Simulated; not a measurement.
# BH₃ (singlet): inputs that go wrong at scale of all distances = 1.493

2 inputs are run for BH₃ (singlet) as typed; the log has to tell whether the result can be used and what must change.

Method: the settings change from run to run; program: unnamed code, Gaussian basis.

14 further runs of the same task are left out: 4 for a known fault of the program, 8 that didn't finish, 2 set aside as unsound or not needed.

### Step 1. The geometry

The geometry derives from a PBE0/def2-TZVP stationary point (not a proven minimum). All distances are scaled together.

4 atoms, charge 0, spin multiplicity 1.

Atoms are counted from 1 here; the program's logs count them from 0.

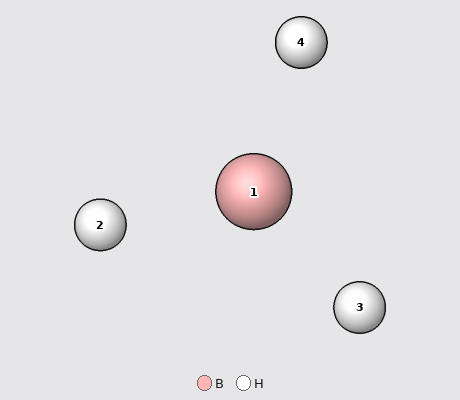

The geometry (boron pink, hydrogen white); atoms are numbered from 1 in the order of the file.

### Step 2. Try 1

Contents of in.yaml:

```yaml
crystal:
  periodic: [false, false, false]
  atoms:
    - {symbol: B, position_ang: [0.000000, 0.000000, 0.000000]}
    - {symbol: H, position_ang: [1.781712, 0.021731, -0.000385]}
    - {symbol: H, position_ang: [-0.909677, 1.532135, -0.004236]}
    - {symbol: H, position_ang: [-0.872035, -1.553867, 0.004621]}
basis:
  gaussian: {orbitals: cc-pVDZ, fitting: {mean_field: def2-universal-jkfit}}
magnetization: {spin_polarized: false}
hamiltonian: {xc: hf}
accuracy: high
multiplicity: 3
output: {forces: true, orbitals: {seedname: orbitals}}
```

Command:

```sh
$ dft run in.yaml --threads 1 --pin off --events-out ev --progress --plain --max-ram 2393MiB
```

The program printed:

```text
Error: YAML parse error: error: line 13 column 1: unknown field `multiplicity`, expected one of crystal, accuracy, basis, kpoints, hamiltonian, magnetization, projection, total_charge, correlation, batch, efield, external_charges, scf, relax, neb, saddle, md, ramp, phonons, dielectric, real_time, elastic, magnetic_configurations, gw, evaluate, workflow, output, checkpoint, execution
  --> <input>:13:1
   |
11 | hamiltonian: {xc: hf}
12 | accuracy: high
13 | multiplicity: 3
   | ^ unknown field `multiplicity`, expected one of crystal, accuracy, basis, kpoints, hamiltonian, magnetization, projection, total_charge, correlation, batch, efield, external_charges, scf, relax, neb, saddle, md, ramp, phonons, dielectric, real_time, elastic, magnetic_configurations, gw, evaluate, workflow, output, checkpoint, execution
14 | output: {forces: true, orbitals: {seedname: orbitals}}
   |
```

It took 0.03 s on 1 thread of Arm Neoverse V2, shared host.

What is wrong: The run was refused. The input holds a key that the program doesn't read here. To mend it, remove it or spell it as the reference does.

### Step 3. Try 2

Contents of in.yaml:

```yaml
crystal:
  periodic: [false, false, false]
  atoms:
    - {symbol: B, position_ang: [0.000000, 0.000000, 0.000000]}
    - {symbol: H, position_ang: [1.781712, 0.021731, -0.000385]}
    - {symbol: H, position_ang: [-0.909677, 1.532135, -0.004236]}
    - {symbol: H, position_ang: [-0.872035, -1.553867, 0.004621]}
basis:
  gaussian: {orbitals: def2-SVP}
correlation: {method: sc_nevpt2, electrons: outside_noble_gas, active_space: {window: {electrons: 3, orbitals: 2}}}
accuracy: high
```

Same command.

The program printed:

```text
Functional definition: HF
  name "HF"
  cite "Fock, Z. Phys. 61, 126 (1930) doi:10.1007/BF01340294"
  parent pbe
  exchange = exact_x
  correlation = 0
587 factors; integrals over basis functions are off by at most 3.3e-9 eV
mean field evaluation 1: about -710.7039 eV, gradient 9.8e0 eV
mean field evaluation 2: about -710.7033 eV, gradient 9.7e0 eV
mean field evaluation 4: about -711.4206 eV, gradient 1.3e0 eV
mean field evaluation 8: about -711.4383 eV, gradient 1.3e-4 eV
mean field -711.43825666 eV, -26.1448737021 hartree, gradient 4.1e-8 eV, S^2 0.000000; 0 other end points of the search recorded, 0 dependent functions left out
reference -711.43825666 eV, -26.1448737021 hartree; 4, 4 occupied and 25, 25 virtual orbitals, 587 factors
Error: 3 electrons in 2 orbitals form no window around the highest filled level of the reference
```

Wall time 0.12 s (1 thread of Arm Neoverse V2, shared host).

Diagnosis: The run stopped with an error. The active window can't be built from these electrons and orbitals. To mend it, choose counts that fit the spin, the electrons and the basis.

### Step 4. Summary

| try | level | ended | cause | time |
| --- | --- | --- | --- | --- |
| 1 | HF/cc-pVDZ | refused | the input holds a key that the program doesn't read here | 0.03 s |
| 2 | NEVPT2(3,2)/def2-SVP | stopped by an error | the active window can't be built from these electrons and orbitals | 0.12 s |

1 refused, 1 stopped by an error.
